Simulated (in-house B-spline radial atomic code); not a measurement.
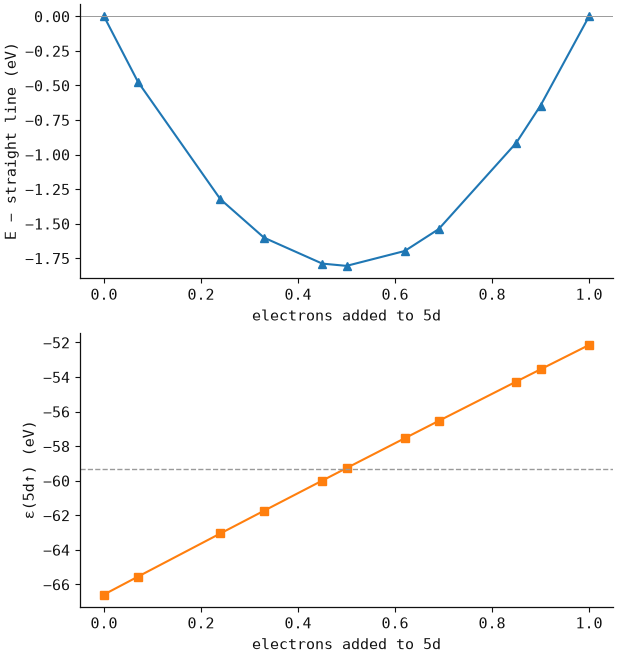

All numbers are computed, not measured: scalar-relativistic (spin-free one-electron X2C) OLYP, spin-polarised, spherical fractional occupations, Fermi nucleus, basis-set limit (an in-house B-spline radial code). The occupation of the 5d shell is varied from Ir⁵⁺ ([Xe] 4f14 5d4 (high spin)) to Ir⁴⁺ ([Xe] 4f14 5d5 (high spin)), with spherical fractional occupations. The plot shows the total energy less the straight line between the end points, and the eigenvalue of 5d↑ (the dashed line is minus the energy to take the whole electron out).

### Is the energy convex or concave in the occupation, and by how much?

The curve is convex (below the straight line), with the largest deviation among the points computed, −1.81 eV, at 0.5. The end points differ by 59.3 eV, the energy to take the electron out. The eigenvalue, which is the slope of the energy (Janak's theorem), moves from −66.6 eV at 0 to −52.1 eV at 1; for a straight line it would stay constant, and a parabola would sag by an eighth of this change, scaled to a whole electron, 1.81 eV. Convexity is the mark of the delocalisation error, which puts fractional charges too low; for p, d and f shells the spherical spreading of the fraction adds to it.

Timing: 11 timed runs behind this took 0.4 to 0.7 s of wall time each (median 0.43 s), on one thread (processor not recorded).
